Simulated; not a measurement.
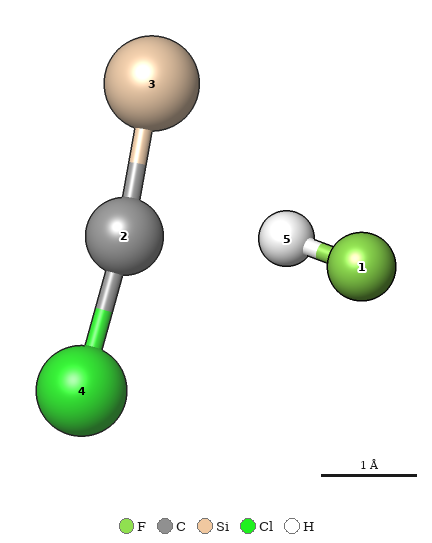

The structure (ball-and-stick view, seen at a tilt; atoms are numbered from 1 in the order of the input). Bond lengths as drawn: C–Cl 1.69 Å, C–Si 1.64 Å and F–H 0.97 Å.

**Single-point calculation, with input and output: CHClFSi (charge −1)**

- system: CHClFSi, charge −1
- method: RKS wB97M-V/def2-TZVPPD

The geometry comes from this level: PBE0-D4/def2-TZVPD.

**The input**
```yaml
crystal:
  periodic: [false, false, false]
  atoms:
    - {symbol: F, position_ang: [-0.880580, -1.037102, 1.637794]}
    - {symbol: C, position_ang: [-0.322457, 0.435294, -0.770820]}
    - {symbol: Si, position_ang: [1.222094, 0.695813, -0.272811]}
    - {symbol: Cl, position_ang: [-1.868585, 0.261383, -1.432411]}
    - {symbol: H, position_ang: [-0.513617, -0.520284, 0.901322]}
basis:
  gaussian: {orbitals: "def2-TZVPPD.json"}
total_charge: -1
hamiltonian: {xc: {name: wB97M-V}}
```

Run on 2 threads of Arm Neoverse V2, 23 GiB of memory available, shared host.

Launch command:
```bash
dft run in.yaml --threads 2 --pin off --events-out ev --progress --plain --max-ram 4352MiB
```

**What the program printed**
```
Functional definition: wB97M-V
  name "wB97M-V"
  cite "Mardirossian & Head-Gordon, J. Chem. Phys. 144, 214110 (2016) doi:10.1063/1.4952647"
  cite "Becke, J. Chem. Phys. 107, 8554 (1997) doi:10.1063/1.475007"
  cite "Vydrov & Van Voorhis, J. Chem. Phys. 133, 244103 (2010) doi:10.1063/1.3521275"
  # Of w^i u^j: cxij and so on, Table III.
  parameter omega = 0.3/bohr
  parameter cx = 0.15
  parameter cx01 = 1.007
  parameter cx10 = 0.259
  parameter css00 = 0.443
  parameter css04 = -1.437
  parameter css10 = -4.535
  parameter css20 = -3.390
  parameter css43 = 4.278
  parameter cos00 = 1.000
  parameter cos10 = 1.358
  parameter cos20 = 2.924
  parameter cos21 = -8.812
  parameter cos60 = -1.390
  parameter cos61 = 9.142
  parameter b = 6.0
  parameter c = 0.01
  gx(w, u) = 1 - cx + cx01*u + cx10*w
  gss(w, u) = css00 + css04*u^4 + css10*w + css20*w^2 + css43*w^4*u^3
  gos(w, u) = cos00 + cos10*w + (cos20 + cos21*u)*w^2 + (cos60 + cos61*u)*w^6
  exchange = spin_sum(e_x_unif_sr(omega)*gx(b97_w, b97_u_x)) + cx*exact_x_sr(omega) + exact_x_lr(omega)
  correlation = spin_sum(e_c_pw_mod_same_spin*gss(b97_w, b97_u_same))
      + integral(e_c_pw_mod_opposite_spin*gos(b97_w_opposite, b97_u_opposite)) + vv10(b, c)
1067 factors; their error is unknown
250 factors; integrals over basis functions are off by at most 3.2e-5 eV
mean field evaluation 1: about -24168.2978 eV, gradient 2.4e1 eV
mean field evaluation 2: about -24169.1519 eV, gradient 1.7e1 eV
mean field evaluation 4: about -24169.7581 eV, gradient 1.0e0 eV
mean field evaluation 8: about -24169.7666 eV, gradient 9.1e-2 eV
mean field evaluation 16: about -24169.7997 eV, gradient 2.1e-4 eV
mean field -24169.79972067 eV, -888.2237568561 hartree, gradient 1.9e-5 eV, S^2 0.000000; 0 other end points of the search recorded, 0 dependent functions left out
reference -24169.79978665 eV, -888.2237592808 hartree; 24, 24 occupied and 169, 169 virtual orbitals, 1067 factors
Total energy: -24169.79978665 eV, -888.2237592808 hartree
```

**Key numbers**

- outcome: converged
- total energy: −24169.7998 eV
- SCF solution under orbital rotations: stable
- wall time: 10 s (CPU time 19 s)
- peak memory: 0.55 GiB
